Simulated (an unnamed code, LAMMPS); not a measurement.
## Molecular dynamics of glassy 29TiO2-71Al2O3 (mol %) (137 atoms)

Aim: follow glassy 29TiO2-71Al2O3 (mol %) (137 atoms) for a short time with forces from DFT, then look at structure and electrons in the last frame.

Main program and level: unnamed code; Kohn-Sham DFT, PBE, PAW (set soft_2), plane waves.

## Step 1: Starting point

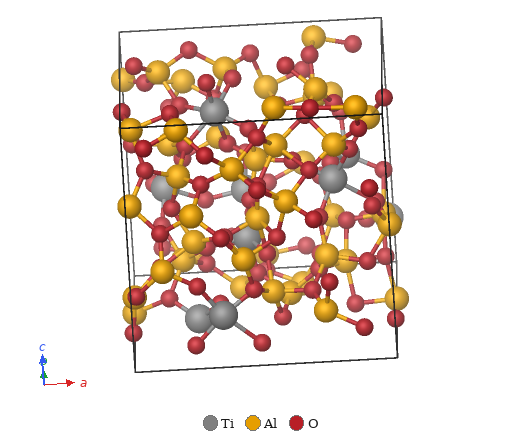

The starting structure, seen slightly off an axis (titanium grey, aluminium orange, oxygen red). Bonds to atoms that aren't drawn are left out. Some periodic images of atoms are drawn too.

The cell holds 137 atoms: 9 Ti, 44 Al and 84 O. Its edges and angles: a = 11.468 Å, b = 11.468 Å, c = 11.468 Å, α = 90.0°, β = 90.0°, γ = 90.0°. 137 atoms (9 Ti, 44 Al, 84 O) placed at random at 3.12 g/cm³, melted at 4000 K for 10 ps at fixed volume with the Morse and Coulomb pair potential with partial charges (Pedone, Malavasi, Menziani, Cormack and Segre, J. Phys. Chem. B 110, 11780 (2006)). Quenched from 4000 K to 300 K at 300 K/ps and fixed volume, held 10 ps at zero pressure.

What the set-up can't give: The quench rate of 300 K/ps is orders of magnitude faster than experiment, which tends to freeze in extra defects. The network of bonds at the start is that of the classical potential that made the cell. Sampling is at Γ alone, for a cell whose shortest periodic width is 11 Å.

## Step 2: Making the structure

A classical potential supplies the starting structure, since it reaches far longer times than DFT.

This step: classical MD, Morse and Coulomb pair potential with partial charges (Pedone, Malavasi, Menziani, Cormack and Segre, J. Phys. Chem. B 110, 11780 (2006)) (LAMMPS 22 Jul 2025 - Update 4).

The input, in.lmp:

```
# melt-quench of Ti9Al44O84
units metal
atom_style charge
boundary p p p
region box block 0 11.6433 0 11.6433 0 11.6433
create_box 3 box
mass 1 47.8670   # Ti
mass 2 26.9815   # Al
mass 3 15.9990   # O
create_atoms 1 random 9 154481 NULL overlap 1.5 maxtry 2000
create_atoms 2 random 44 154488 NULL overlap 1.5 maxtry 2000
create_atoms 3 random 84 154495 NULL overlap 1.5 maxtry 2000
pair_style hybrid/overlay pedone 5.5 coul/long 8.0
pair_coeff * * coul/long
pair_coeff 1 3 pedone 0.024235 2.254703 2.708943 1   # Ti-O
pair_coeff 2 3 pedone 0.361581 1.900442 2.164818 0.9   # Al-O
pair_coeff 3 3 pedone 0.042395 1.379316 3.618701 22   # O-O
set type 1 charge 2.4
set type 2 charge 1.8
set type 3 charge -1.2
kspace_style pppm 1.0e-4
neigh_modify delay 0 every 1 check yes
thermo_style custom step time temp pe press density
thermo_modify norm yes
timestep 0.002
thermo 100
min_style cg
minimize 1e-4 1e-4 200 2000
reset_timestep 0
velocity all create 4000 154482 mom yes dist gaussian
fix lim all nve/limit 0.05
fix lan all langevin 4000 4000 0.2 154483 zero yes
thermo 500
run 1000 post no
# [... 7 lines left out ...]
fix md all nvt temp 4000 300 0.2
run 6167 post no
unfix md
thermo 1666
fix md all npt temp 300 300 0.2 iso 0 0 2
run 5000 post no
unfix md
write_dump all custom glass.dump id type xs ys zs modify sort id
```

The run is started by

```console
$ lmp -in in.lmp -log none -nocite
```

Numbers of over 12 decimals in the logs are rounded to 6 here.

Output:

```text
LAMMPS (22 Jul 2025 - Update 4)
Created orthogonal box = (0 0 0) to (11.6433 11.6433 11.6433)
Created 9 atoms
Created 44 atoms
Created 84 atoms
PPPM initialization ...
  G vector (1/distance) = 0.37625648
  grid = 12 12 12
  estimated relative force accuracy = 7.859375e-05
   Step          Time           Temp          PotEng         Press         Density
         0   0              0             -2.6549294      907082.73      3.1159603
        77   0.154          0             -13.812769     -26995.457      3.1159603
Minimization stats:
  Stopping criterion = energy tolerance
  Energy initial, next-to-last, final =
     -2.65492944108402  -13.8114241425686  -13.8127686097266
  Force two-norm initial, final = 367.52891 2.2906779
  Iterations, force evaluations = 77 95
   Step          Time           Temp          PotEng         Press         Density
         0   0              4000          -13.812769      20587.823      3.1159603
       500   1              1874.4231     -13.56428      -724.26721      3.1159603
      1000   2              2017.2077     -13.577113     -35974.655      3.1159603
   Step          Time           Temp          PotEng         Press         Density
      1000   2              2017.2077     -13.577113     -35974.655      3.1159603
      1666   3.332          4470.6394     -13.214425      57880.493      3.1159603
      2499   4.998          4342.9632     -13.311622      37000.122      3.1159603
      3332   6.664          4409.2088     -13.236618      61685.773      3.1159603
      4165   8.33           4489.4215     -13.251574      41598.477      3.1159603
      4998   9.996          3694.3772     -13.24109       23225.96       3.1159603
      5831   11.662         3831.4811     -13.213615      10870.31       3.1159603
[... 1 line left out ...]
   Step          Time           Temp          PotEng         Press         Density
[... 12 lines left out ...]
   Step          Time           Temp          PotEng         Press         Density
[... 1 line left out ...]
     13328   26.656         315.8094      -13.890667     -9798.8399      3.2438323
     14994   29.988         302.05347     -13.895225     -662.2195       3.2611837
     16660   33.32          378.5757      -13.892343     -13474.513      3.2461717
     17167   34.334         314.02481     -13.888855      2676.3326      3.2610359
```

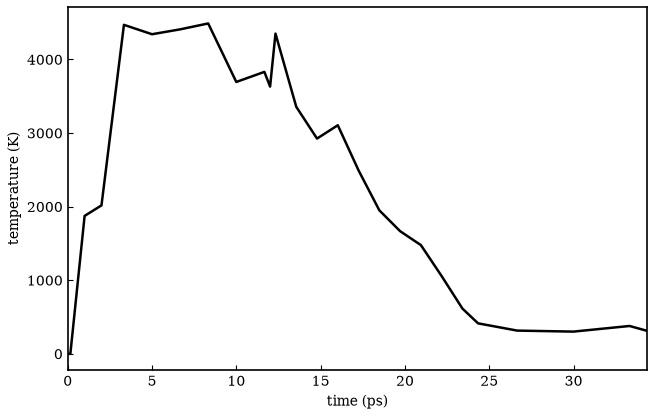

Temperature against time.

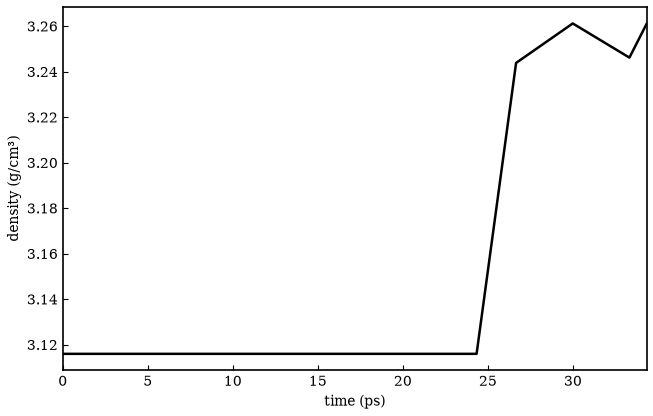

Density, plotted against time.

## Step 3: Dynamics started at 300 K

A Langevin thermostat couples each atom to a heat bath, at the price of damped dynamics. The time step is 1.0 fs.

The input, input.yaml:

```yaml
crystal:
  lattice:
    - [11.46801, 0.0, 0.0]
    - [0.0, 11.46801, 0.0]
    - [0.0, 0.0, 11.46801]
  atoms:
    - { symbol: Ti, position: [0.44636, 0.80996, 0.40423] }
    - { symbol: Ti, position: [0.35196, 0.53261, 0.8367] }
    - { symbol: Ti, position: [0.143, 0.77369, 0.44239] }
    - { symbol: Ti, position: [0.78801, 0.45916, 0.56473] }
    - { symbol: Ti, position: [0.24947, 0.36501, 0.06092] }
    - { symbol: Ti, position: [0.83651, 0.75427, 0.54722] }
    - { symbol: Ti, position: [0.34705, 0.0984, 0.17453] }
    - { symbol: Ti, position: [0.44775, 0.50907, 0.32797] }
    - { symbol: Ti, position: [0.98311, 0.94497, 0.20459] }
    - { symbol: Al, position: [0.41451, 0.63999, 0.07069] }
    - { symbol: Al, position: [0.01426, 0.16218, 0.61508] }
    - { symbol: Al, position: [0.81618, 0.56459, 0.1851] }
    - { symbol: Al, position: [0.93485, 0.52048, 0.78503] }
    - { symbol: Al, position: [0.73841, 0.07176, 0.18183] }
    - { symbol: Al, position: [0.73417, 0.74201, 0.79584] }
    - { symbol: Al, position: [0.14277, 0.73984, 0.92897] }
    - { symbol: Al, position: [0.59961, 0.45911, 0.10892] }
    - { symbol: Al, position: [0.74244, 0.50381, 0.91774] }
    - { symbol: Al, position: [0.19813, 0.56285, 0.2265] }
    - { symbol: Al, position: [0.7387, 0.96358, 0.94877] }
    - { symbol: Al, position: [0.64476, 0.72047, 0.04262] }
    - { symbol: Al, position: [0.61014, 0.12731, 0.61409] }
    - { symbol: Al, position: [0.50971, 0.93407, 0.08453] }
    - { symbol: Al, position: [0.66985, 0.98355, 0.43059] }
    - { symbol: Al, position: [0.39646, 0.80315, 0.9039] }
    - { symbol: Al, position: [0.3561, 0.76019, 0.64492] }
    - { symbol: Al, position: [0.2312, 0.93907, 0.80889] }
    - { symbol: Al, position: [0.49494, 0.31389, 0.47898] }
    - { symbol: Al, position: [0.00164, 0.51459, 0.03935] }
    - { symbol: Al, position: [0.12615, 0.05895, 0.3815] }
    - { symbol: Al, position: [0.41208, 0.1512, 0.74811] }
    - { symbol: Al, position: [0.24703, 0.33651, 0.387] }
    [... 99 atom lines left out ...]
    - { symbol: O, position: [0.42625, 0.66048, 0.91894] }
    - { symbol: O, position: [0.02906, 0.59774, 0.69689] }
    - { symbol: O, position: [0.16991, 0.3705, 0.51624] }
    - { symbol: O, position: [0.59433, 0.77837, 0.75138] }
    - { symbol: O, position: [0.31379, 0.07164, 0.84152] }
    - { symbol: O, position: [0.33488, 0.27405, 0.15356] }
kpoints:
  mp_grid: { grid: [1, 1, 1] }
hamiltonian:
  xc: pbe
scf:
  occupations: { method: fermi_dirac, width: 0.05 }
output:
  forces: true
md:
  timestep: 1.0
  n_steps: 122
  ensemble: nvt_langevin
  temperature: 300
  initial_velocities: maxwell_boltzmann
  seed: 4645
```

The run is started by

```console
$ dft run input.yaml --threads 4 --pin off --max-ram 8192MiB --backend cpu --events-out ev --progress --plain --runs-dir out
```

Output:

```text
Warning: md: disabling space-group detection — thermal motion breaks the input geometry's symmetry, so no spatial operation reduces the k-mesh or symmetrises the density; time reversal is kept, so that k and −k are solved as one point where they differ and the mesh holds both, and exact exchange and, on two spinor components, a DFT+U term hold to it where the run has them: [...]
Engine: dft, aarch64-unknown-linux-gnu
Pseudopotentials: kind: paw
Pseudopotential: Ti, paw, valence charge 12, recommended cutoff 420 eV (normal), Ti.paw
Pseudopotential: Al, paw, valence charge 3, recommended cutoff 420 eV (normal), Al.paw
Pseudopotential: O, paw, valence charge 6, recommended cutoff 420 eV (normal), O.paw
[... 5 lines on functional and potentials left out ...]
Crystal: 137 atoms, lattice volume = 1508.218 Å³
Basis set: ecut = 420 eV, 29423 PW (Γ), exchange–correlation on 160×160×160 points (8 copies of the dense FFT grid, shifted against one another)
Bands: 509, of which v1, the nominal top of the filled ones, is band 372 counted from 1 (371 counted from 0)
Symmetry: 1 space group operations
k-points: 1
[... 7 lines on functional and potentials left out ...]
Initial density: superposition of atomic densities (neutral atoms: chi_scale 0, normalization atom), corrected by the library's trained network
Initial wavefunctions: pseudopotential atomic-orbital guess
Functional: x = pbe(κ = 0.804, μ = 0.219515), c = pbe(β = 0.066725)
SCF iter   1: F=—  HF=-93978.601091 eV  |F-HF|=—  |Δ(HF+E_count)|=         —  Δρ=3.50e-3  dr2=1.79e-1  ethr=1.77e-3  ⟨swp⟩=6.0  Hψ=2206  notcnv=0  defer=36
preconditioner: auto → Resta (q_TF=auto, 2.425 Å⁻¹)  ε∞=4.2  [insulator: Δε(μ)=2.496 eV  Ē_g=13.909 eV  σ=0.050 eV  W_gap=1.00  n_scr=364 (ndim 8)  ℏωp=24.8 eV  f_vac=0.055  D(μ)=0.00/eV (n_scr^D=0)  ε∞_Penn≈4.2]
SCF iter   2: F=—  HF=-93978.581007 eV  |F-HF|=—  |Δ(HF+E_count)|=   2.01e-2  Δρ=1.79e-3  dr2=4.09e-2  ethr=2.41e-5  ⟨swp⟩=2.0  Hψ=809  notcnv=0  defer=114
SCF iter   3: F=—  HF=-93978.584619 eV  |F-HF|=—  |Δ(HF+E_count)|=   3.61e-3  Δρ=9.01e-4  dr2=1.55e-2  ethr=5.49e-6  ⟨swp⟩=4.0  Hψ=741  notcnv=0  defer=114
SCF iter   4: F=—  HF=-93978.585313 eV  |F-HF|=—  |Δ(HF+E_count)|=   6.94e-4  Δρ=4.93e-4  dr2=4.56e-3  ethr=2.09e-6  ⟨swp⟩=3.0  Hψ=762  notcnv=0  defer=114
SCF iter   5: F=—  HF=-93978.584739 eV  |F-HF|=—  |Δ(HF+E_count)|=   5.74e-4  Δρ=1.70e-4  dr2=4.46e-4  ethr=6.13e-7  ⟨swp⟩=2.0  Hψ=969  notcnv=0  defer=119
SCF iter   6: F=—  HF=-93978.584859 eV  |F-HF|=—  |Δ(HF+E_count)|=   1.20e-4  Δρ=9.72e-5  dr2=1.41e-4  ethr=6.00e-8  ⟨swp⟩=2.0  Hψ=740  notcnv=0  defer=119
SCF iter   7: F=—  HF=-93978.584882 eV  |F-HF|=—  |Δ(HF+E_count)|=   2.34e-5  Δρ=3.75e-5  dr2=2.36e-5  ethr=1.89e-8  ⟨swp⟩=2.0  Hψ=744  notcnv=0  defer=119
SCF iter   8: F=—  HF=-93978.584410 eV  |F-HF|=—  |Δ(HF+E_count)|=   4.72e-4  Δρ=1.80e-5  dr2=5.33e-6  ethr=3.18e-9  ⟨swp⟩=2.0  Hψ=754  notcnv=0  defer=119
SCF iter   9: F=—  HF=-93978.584413 eV  |F-HF|=—  |Δ(HF+E_count)|=   2.54e-6  Δρ=8.37e-6  dr2=1.18e-6  ethr=7.17e-10  ⟨swp⟩=2.0  Hψ=744  notcnv=0  defer=119
SCF iter  10: F=—  HF=-93978.584413 eV  |F-HF|=—  |Δ(HF+E_count)|=   7.46e-7  Δρ=4.70e-6  dr2=3.80e-7  ethr=1.59e-10  ⟨swp⟩=2.0  Hψ=729  notcnv=0  defer=119
SCF iter  11: F=-93978.584413 eV  HF=-93978.584413 eV  |F-HF|=1.09e-8  |Δ(HF+E_count)|=   1.20e-7  Δρ=1.88e-6  dr2=5.54e-8  ethr=1.34e-11  ⟨swp⟩=2.0  Hψ=1613  notcnv=0
SCF 1 converged in 11 iterations: F = -93978.584413 eV  dr2 = 5.54e-8
  greatest PAW one-centre occupation: 0.999 electrons in one spin orbital (limit 2), on the Ti atom at site 1 (counted from 0), in its partial waves of l = 0
md step     0: t =     0.00 fs  T =   297.8 K  F+E_penalty+E_count = -93978.58441340 eV  E_kin = 5.273808 eV  (11 SCF iters)
[... from here on, the SCF cycles and remarks between the steps are left out ...]
md step     1: t =     1.00 fs  T =   288.7 K  F+E_penalty+E_count = -93978.41511389 eV  E_kin = 5.111777 eV  (9 SCF iters)
md step     2: t =     2.00 fs  T =   286.1 K  F+E_penalty+E_count = -93978.37968136 eV  E_kin = 5.067038 eV  (9 SCF iters)
md step     3: t =     3.00 fs  T =   292.9 K  F+E_penalty+E_count = -93978.48092605 eV  E_kin = 5.187312 eV  (9 SCF iters)
md step     4: t =     4.00 fs  T =   299.3 K  F+E_penalty+E_count = -93978.71016510 eV  E_kin = 5.299803 eV  (9 SCF iters)
md step     5: t =     5.00 fs  T =   322.7 K  F+E_penalty+E_count = -93979.04032340 eV  E_kin = 5.714229 eV  (7 SCF iters)
md step     6: t =     6.00 fs  T =   336.7 K  F+E_penalty+E_count = -93979.42568460 eV  E_kin = 5.962812 eV  (7 SCF iters)
md step     7: t =     7.00 fs  T =   350.1 K  F+E_penalty+E_count = -93979.83708700 eV  E_kin = 6.199545 eV  (7 SCF iters)
md step     8: t =     8.00 fs  T =   366.5 K  F+E_penalty+E_count = -93980.25371232 eV  E_kin = 6.489335 eV  (7 SCF iters)
md step     9: t =     9.00 fs  T =   392.1 K  F+E_penalty+E_count = -93980.64717744 eV  E_kin = 6.944312 eV  (7 SCF iters)
md step    10: t =    10.00 fs  T =   410.9 K  F+E_penalty+E_count = -93980.99851782 eV  E_kin = 7.277024 eV  (9 SCF iters)
md step    11: t =    11.00 fs  T =   420.6 K  F+E_penalty+E_count = -93981.28870389 eV  E_kin = 7.448548 eV  (7 SCF iters)
md step    12: t =    12.00 fs  T =   427.1 K  F+E_penalty+E_count = -93981.49910545 eV  E_kin = 7.562787 eV  (7 SCF iters)
md step    13: t =    13.00 fs  T =   429.9 K  F+E_penalty+E_count = -93981.63655184 eV  E_kin = 7.613606 eV  (7 SCF iters)
md step    14: t =    14.00 fs  T =   436.6 K  F+E_penalty+E_count = -93981.70881316 eV  E_kin = 7.731965 eV  (7 SCF iters)
md step    15: t =    15.00 fs  T =   442.8 K  F+E_penalty+E_count = -93981.72252084 eV  E_kin = 7.840560 eV  (7 SCF iters)
md step    16: t =    16.00 fs  T =   427.1 K  F+E_penalty+E_count = -93981.69289970 eV  E_kin = 7.563276 eV  (7 SCF iters)
md step    17: t =    17.00 fs  T =   416.7 K  F+E_penalty+E_count = -93981.62360141 eV  E_kin = 7.378931 eV  (7 SCF iters)
md step    18: t =    18.00 fs  T =   414.6 K  F+E_penalty+E_count = -93981.52754393 eV  E_kin = 7.342789 eV  (7 SCF iters)
md step    19: t =    19.00 fs  T =   406.1 K  F+E_penalty+E_count = -93981.43703602 eV  E_kin = 7.191249 eV  (7 SCF iters)
md step    20: t =    20.00 fs  T =   397.9 K  F+E_penalty+E_count = -93981.37018641 eV  E_kin = 7.047142 eV  (9 SCF iters)
md step    21: t =    21.00 fs  T =   394.1 K  F+E_penalty+E_count = -93981.31753847 eV  E_kin = 6.978867 eV  (7 SCF iters)
md step    22: t =    22.00 fs  T =   392.4 K  F+E_penalty+E_count = -93981.28804550 eV  E_kin = 6.948857 eV  (7 SCF iters)
md step    23: t =    23.00 fs  T =   386.2 K  F+E_penalty+E_count = -93981.28602595 eV  E_kin = 6.838705 eV  (7 SCF iters)
[...]
md step   115: t =   115.00 fs  T =   355.4 K  F+E_penalty+E_count = -93982.54107976 eV  E_kin = 6.293080 eV  (7 SCF iters)
md step   116: t =   116.00 fs  T =   358.2 K  F+E_penalty+E_count = -93982.52024231 eV  E_kin = 6.343764 eV  (7 SCF iters)
md step   117: t =   117.00 fs  T =   355.5 K  F+E_penalty+E_count = -93982.48702232 eV  E_kin = 6.294647 eV  (7 SCF iters)
md step   118: t =   118.00 fs  T =   354.4 K  F+E_penalty+E_count = -93982.44654090 eV  E_kin = 6.275527 eV  (7 SCF iters)
md step   119: t =   119.00 fs  T =   352.2 K  F+E_penalty+E_count = -93982.39946554 eV  E_kin = 6.236546 eV  (7 SCF iters)
md step   120: t =   120.00 fs  T =   348.3 K  F+E_penalty+E_count = -93982.34989687 eV  E_kin = 6.167390 eV  (9 SCF iters)
md step   121: t =   121.00 fs  T =   338.5 K  F+E_penalty+E_count = -93982.30731340 eV  E_kin = 5.994865 eV  (7 SCF iters)
md step   122: t =   122.00 fs  T =   331.9 K  F+E_penalty+E_count = -93982.27672905 eV  E_kin = 5.878315 eV  (9 SCF iters)
SCF converged after 9 iterations
Free energy (F): -93982.276729 eV
Harris-Foulkes:  -93982.276729 eV  (|F-HF|=1.16e-10)
Internal energy: -93982.276729 eV  (E = F + TS)
E sigma→0 (E₀):  -93982.276729 eV
Fermi energy:    7.070200 eV
--- Per-component energies (eV) ---
  E_band       = -2979.560432
  E_kinetic    = 18540.828637
  E_local      = -48402.741813  (includes V_loc(G=0)·N_el)
  E_nonlocal   = 4491.308017
  E_hartree    = 18764.035164
  E_xc         = -8923.220366
  E_vxc        = -10411.211103  (∫ρ·V_xc dr)
  E_paw        = -43303.178631  (= ΣΔE_a)
  E_vpaw       = -4726.026231  (= ΣTr[D̂ρ^β])
  E_aug_tail   = 0.211627  (compensation charges beyond the density's cutoff)
  E_ewald      = -35149.519364
  E_smearing   = -0.000000  (= −TS)
  E_closure    = -0.000000  (closes the sum)
  Σ components = -93982.276729   (vs F -93982.276729, Δ=0.00e0)
--- Forces (eV/Å), atoms counted from 1 ---
  atom   1  Ti    -0.83654245    -1.29875447     1.09064372
  atom   2  Ti     0.33275679     0.42570998     0.15452926
  atom   3  Ti     0.45458068     0.39793339     0.33926472
  atom   4  Ti     2.43486133    -0.17970544     0.35154921
  atom   5  Ti     0.24111050    -1.58721763     0.84741212
  atom   6  Ti     2.12537478    -0.07154839     0.52333100
  atom   7  Ti     0.22305112     1.06215573     0.38532003
  atom   8  Ti    -1.19455297    -1.03468914     0.63200150
  atom   9  Ti    -0.04154843     2.35738546    -0.24835527
  atom  10  Al     0.52108567     1.84492287     0.26024370
  atom  11  Al     0.64962828     1.00895869     0.02516039
  atom  12  Al     0.67616106     0.17867161    -0.06674816
  atom  13  Al    -0.14630357     0.59220509    -0.99760602
  atom  14  Al     0.67131014    -0.76694178    -0.43855875
[...]
atom 136  O      0.10341864     0.63339167    -0.31902479
  atom 137  O     -0.30432145     0.00119177    -0.70383568
  max |Σ_I F_I| component: 5.37e-5 eV/Å
--- MD trajectory: 122 steps, t = 0.0 → 122.0 fs ---
  final state: T = 331.9 K   F+E_penalty+E_count = -93982.27672905 eV   E_kin = 5.878315 eV
```

The job ended after 30 min (4 threads of Arm Neoverse V2, shared host; peak memory 2.5 GiB).

The program notes that it switched symmetry off.

Rows from the run:

```csv
time (fs),T (K),potential (meV/atom)
0.0,298,0.0
8.0,366,-12.2
16.0,427,-22.7
24.0,390,-19.8
33.0,358,-17.4
41.0,353,-17.7
49.0,382,-24.4
57.0,354,-21.6
65.0,350,-22.6
73.0,363,-25.5
81.0,396,-28.9
89.0,350,-24.9
98.0,351,-24.8
106.0,381,-28.3
114.0,362,-29.0
122.0,332,-27.0
```

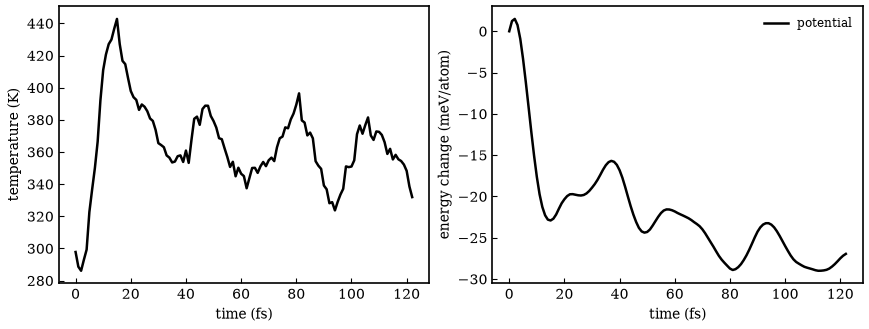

Temperature and energies against time.

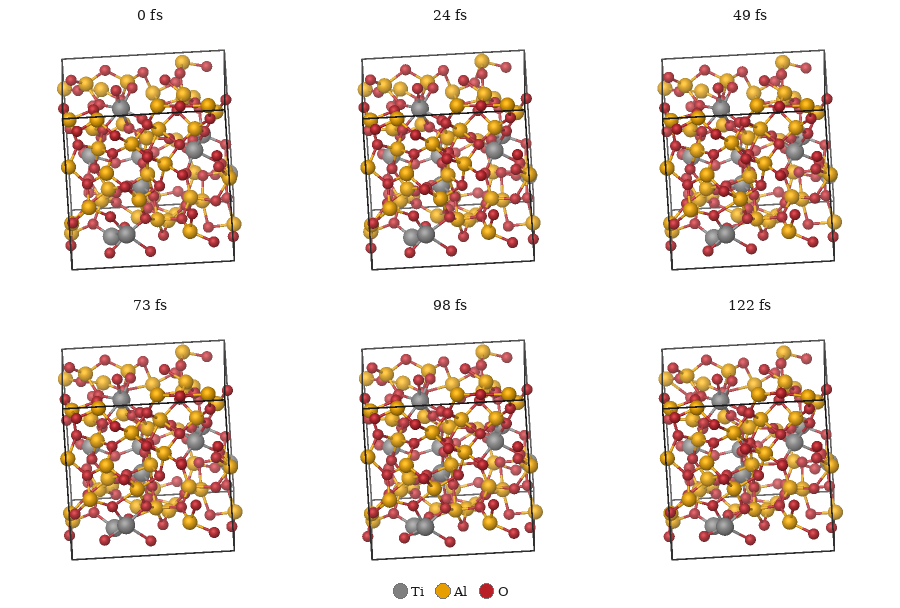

6 frames of the run. Bonds to atoms that aren't drawn are left out.

Mean square displacement from the first frame to the last: Ti 0.033 Å², Al 0.037 Å², O 0.049 Å².

[end of part 1 of 3]

[Logs are printed without paths, hosts, clocks, repeated set-up lines and the standing remarks that a program may print on its own settings, such as how far it seeks lower states.]

[Hosts, paths, dates, database ids (printed as entryN), source tags and the programs' standing remarks are cut or masked in the printed files.]
